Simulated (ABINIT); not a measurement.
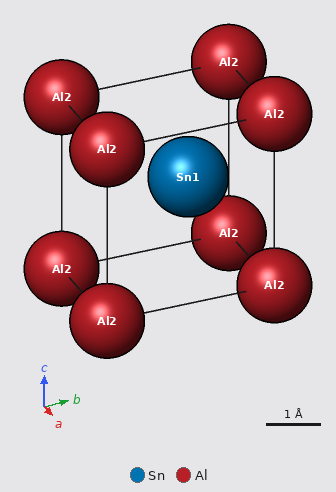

Fig. 1: The structure (spheres-only view of the cell of the calculation, seen slightly off an axis; atoms are numbered from 1 in the order of the input). An atom can appear more than once, as a periodic image.

# Run report: AlSn, optical-spectrum calculation (part 1 of 2)

The run: optical-spectrum calculation of AlSn (P-6m2, 2 atoms in the cell). Method and program: Kohn-Sham DFT of a periodic cell, PBE, PseudoDojo NC SR PBE v0.4.1 standard, no spin polarisation (ABINIT 10.8.3).

The structure derives from a Materials Project entry.

Log:
```
.Version 10.8.3 of ABINIT
 DATASET    1 : space group P-6 m 2 (#187); Bravais hP (primitive hexag.)
================================================================================
 Values of the parameters that define the memory need for DATASET  1.
     intxc =       0    ionmov =       0      iscf =       7    lmnmax =       6
     lnmax =       6     mgfft =      45  mpssoang =       3    mqgrid =    3001
     natom =       2  nloc_mem =       1    nspden =       1   nspinor =       1
    nsppol =       1      nsym =      12    n1xccc =    2501    ntypat =       2
    occopt =       7   xclevel =       2
       mpw =        3401          nfft =       72900          nkpt =         114
================================================================================
================================================================================

 DATASET    2 : space group P-6 m 2 (#187); Bravais hP (primitive hexag.)
================================================================================
 Values of the parameters that define the memory need for DATASET  2.
     intxc =       0    ionmov =       0      iscf =      -3    lmnmax =       6
     lnmax =       6     mgfft =      45  mpssoang =       3    mqgrid =    3001
     natom =       2  nloc_mem =       1    nspden =       1   nspinor =       1
    nsppol =       1      nsym =      12    n1xccc =    2501    ntypat =       2
    occopt =       7   xclevel =       2
       mpw =        3401          nfft =       72900          nkpt =         114
================================================================================
================================================================================

 DATASET    3 : space group P-6 m 2 (#187); Bravais hP (primitive hexag.)
================================================================================
 Values of the parameters that define the memory need for DATASET  3.
     intxc =       0    ionmov =       0      iscf =       7    lmnmax =       6
     lnmax =       6     mgfft =      45  mpssoang =       3    mqgrid =    3001
     natom =       2  nloc_mem =       1    nspden =       1   nspinor =       1
    nsppol =       1      nsym =      12    n1xccc =    2501    ntypat =       2
    occopt =       7   xclevel =       2
       mpw =        3401          nfft =       72900          nkpt =         114
================================================================================
================================================================================

--------------------------------------------------------------------------------
------------- Echo of variables that govern the present computation ------------
--------------------------------------------------------------------------------
 -outvars: echo values of preprocessed input variables --------
            acell      1.8897261259E+00  1.8897261259E+00  1.8897261259E+00 Bohr
              amu      1.18710000E+02  2.69815390E+01
             ecut      3.50000000E+01 Hartree
           getden1          0
           getden2          1
           getden3          0
           getwfk1          0
           getwfk2          0
           getwfk3          2
             iscf1          7
             iscf2         -3
             iscf3          7
              ixc          11
           jdtset        1    2    3
                       outvar_i_n : Printing only first  50 k-points.
         kptrlatt       12    0    0      0   12    0      0    0   12
          kptrlen      7.49884220E+01
            natom           2
            nband1         13
            nband2         18
            nband3         14
           nbdbuf1          0
           nbdbuf2          4
           nbdbuf3          0
           ndtset           3
            ngfft          45      45      36
             nkpt         114
            nstep1         80
            nstep2        120
            nstep3         80
             nsym          12
           ntypat           2
                       prtocc : prtvol=0, do not print more k-points.
                       prtocc : prtvol=0, do not print more k-points.
                       prtocc : prtvol=0, do not print more k-points.
           occopt           7
        optdriver1          0
        optdriver2          0
        optdriver3          8
           prtden1          1
           prtden2          0
           prtden3          1
        prtebands           0
           prteig           0
           prtevk1          0
           prtevk2          0
           prtevk3          1
            prtwf1          0
            prtwf2          1
            prtwf3          1
            rprim      4.1981056157E+00  0.0000000000E+00  0.0000000000E+00
                      -2.0990528078E+00  3.6356661109E+00  0.0000000000E+00
                       0.0000000000E+00  0.0000000000E+00  3.3068470000E+00
           shiftk      0.00000000E+00  0.00000000E+00  5.00000000E-01
          spgroup         187
           tolvrs1     1.00000000E-12
           tolvrs2     0.00000000E+00
           tolvrs3     0.00000000E+00
           tolwfr1     0.00000000E+00
           tolwfr2     1.00000000E-12
           tolwfr3     0.00000000E+00
           tsmear      4.99790782E-03 Hartree
            typat      1  2
         wfk_task1          0
         wfk_task2          0
         wfk_task3          7
                       outvars : Printing only first  50 k-points.
           xangst      3.3333293343E-11  2.4237774073E+00  1.6534235000E+00
                       0.0000000000E+00  0.0000000000E+00  0.0000000000E+00
            xcart      6.2990795294E-11  4.5802754899E+00  3.1245175851E+00
                       0.0000000000E+00  0.0000000000E+00  0.0000000000E+00
             xred      3.3333333333E-01  6.6666666667E-01  5.0000000000E-01
                       0.0000000000E+00  0.0000000000E+00  0.0000000000E+00
            znucl       50.00000   13.00000

================================================================================

 chkinp: Checking input parameters for consistency, jdtset=   1.

 chkinp: Checking input parameters for consistency, jdtset=   2.

 chkinp: Checking input parameters for consistency, jdtset=   3.

================================================================================
== DATASET  1 ==================================================================

--- !DatasetInfo
iteration_state: {dtset: 1, }
dimensions: {natom: 2, nkpt: 114, mband: 13, nsppol: 1, nspinor: 1, nspden: 1, mpw: 3401, }
cutoff_energies: {ecut:  35.0, pawecutdg:  -1.0, }
electrons: {nelect:   1.70000000E+01, charge:   0.00000000E+00, occopt:   7.00000000E+00, tsmear:   4.99790782E-03, }
meta: {optdriver: 0, ionmov: 0, optcell: 0, iscf: 7, paral_kgb: 0, }
...

 Exchange-correlation functional for the present dataset will be:
  GGA: Perdew-Burke-Ernzerhof functional - ixc=11
  J.P.Perdew, K.Burke, M.Ernzerhof, PRL 77, 3865 (1996)

 Real(R)+Recip(G) space primitive vectors, cartesian coordinates (Bohr,Bohr^-1):
 R(1)=  7.9332699  0.0000000  0.0000000  G(1)=  0.1260514  0.0727758  0.0000000
 R(2)= -3.9666349  6.8704132  0.0000000  G(2)=  0.0000000  0.1455517  0.0000000
 R(3)=  0.0000000  0.0000000  6.2490352  G(3)=  0.0000000  0.0000000  0.1600247
 Unit cell volume ucvol=  3.4060268E+02 bohr^3
 Angles (23,13,12)=  9.00000000E+01  9.00000000E+01  1.20000000E+02 degrees

 getcut: wavevector=  0.0000  0.0000  0.0000  ngfft=  45  45  36
         ecut(hartree)=     35.000   => boxcut(ratio)=   2.08258

--- Pseudopotential description ------------------------------------------------
- pspini: atom type   1  psp file is ./Sn.upf
  50.00000  14.00000  171031                  znucl, zion, pspdat
12 -101130 2 -1 1628                          pspcod,pspxc,lmax,lloc,mmax
     nproj     2     2     2

- pspini: atom type   2  psp file is ./Al.upf
  13.00000   3.00000  171031                  znucl, zion, pspdat
12 -101130 2 -1 1876                          pspcod,pspxc,lmax,lloc,mmax
     nproj     2     2     2

   6.24450277E+02                                ecore*ucvol(ha*bohr**3)
--------------------------------------------------------------------------------

================================================================================

--- !BeginCycle
iteration_state: {dtset: 1, }
solver: {iscf: 7, nstep: 80, nline: 4, wfoptalg: 0, }
tolerances: {tolvrs: 1.00E-12, }
...

     iter   Etot(hartree)      deltaE(h)  residm     vres2
 ETOT  1  -80.830130779377    -8.083E+01 6.710E-01 3.133E+00
 ETOT  2  -81.110793564832    -2.807E-01 2.231E-02 1.046E+00
 ETOT  3  -81.110896197445    -1.026E-04 3.198E-03 6.817E-02
 ETOT  4  -81.110901173891    -4.976E-06 7.506E-04 5.842E-03
 ETOT  5  -81.110902031893    -8.580E-07 1.841E-03 3.498E-04
 ETOT  6  -81.110902063350    -3.146E-08 1.223E-04 3.401E-05
 ETOT  7  -81.110902065944    -2.594E-09 3.616E-04 1.787E-07
 ETOT  8  -81.110902065960    -1.636E-11 2.308E-05 2.141E-09
 ETOT  9  -81.110902065960     1.990E-13 6.104E-05 1.601E-10
 ETOT 10  -81.110902065960     9.948E-14 8.101E-06 3.277E-12
 ETOT 11  -81.110902065960     0.000E+00 9.933E-06 2.690E-14

 At SCF step   11       vres2   =  2.69E-14 < tolvrs=  1.00E-12 =>converged.

 Cartesian components of stress tensor (hartree/bohr^3)
  sigma(1 1)= -2.01242199E-05  sigma(3 2)=  0.00000000E+00
  sigma(2 2)= -2.01242197E-05  sigma(3 1)=  0.00000000E+00
  sigma(3 3)=  6.24589382E-05  sigma(2 1)= -7.37491413E-14

--- !ResultsGS
iteration_state: {dtset: 1, }
comment   : Summary of ground state results
lattice_vectors:
- [  7.9332699,   0.0000000,   0.0000000, ]
- [ -3.9666349,   6.8704132,   0.0000000, ]
- [  0.0000000,   0.0000000,   6.2490352, ]
lattice_lengths: [   7.93327,    7.93327,    6.24904, ]
lattice_angles: [ 90.000,  90.000, 120.000, ] # degrees, (23, 13, 12)
lattice_volume:   3.4060268E+02
convergence: {deltae:  0.000E+00, res2:  2.690E-14, residm:  9.933E-06, diffor: null, }
etotal    :  -8.11109021E+01
entropy   :   0.00000000E+00
fermie    :   1.86574168E-01
cartesian_stress_tensor: # hartree/bohr^3
- [ -2.01242199E-05,  -7.37491413E-14,   0.00000000E+00, ]
- [ -7.37491413E-14,  -2.01242197E-05,   0.00000000E+00, ]
- [  0.00000000E+00,   0.00000000E+00,   6.24589382E-05, ]
pressure_GPa:  -2.1782E-01
xred      :
- [  3.3333E-01,   6.6667E-01,   5.0000E-01, Sn]
- [  0.0000E+00,   0.0000E+00,   0.0000E+00, Al]
cartesian_forces: # hartree/bohr
- [ -3.39411777E-29,  -1.95959481E-29,  -0.00000000E+00, ]
- [  3.39411777E-29,   1.95959481E-29,  -0.00000000E+00, ]
force_length_stats: {min:   3.91918962E-29, max:   3.91918962E-29, mean:   3.91918962E-29, }
...

 Integrated electronic density in atomic spheres:
 ------------------------------------------------
 Atom  Sphere_radius  Integrated_density
    1        2.00000         10.56651321
    2        2.00000          0.83850226
================================================================================

 ----iterations are completed or convergence reached----

 Mean square residual over all n,k,spin=   13.779E-09; max=  99.333E-07
 reduced coordinates (array xred) for    2 atoms
       0.333333333333      0.666666666667      0.500000000000
       0.000000000000      0.000000000000      0.000000000000
 rms dE/dt=  2.1985E-28; max dE/dt=  0.0000E+00; dE/dt below (all hartree)
    1       0.000000000000      0.000000000000      0.000000000000
    2      -0.000000000000      0.000000000000      0.000000000000
```

Time and hardware: a run of the ABINIT calculation behind this (2 atoms in its input) took 73 s (wall time) on 4 MPI ranks of Intel Xeon 6975P-C (Granite Rapids). The host was shared, so the time is rough.
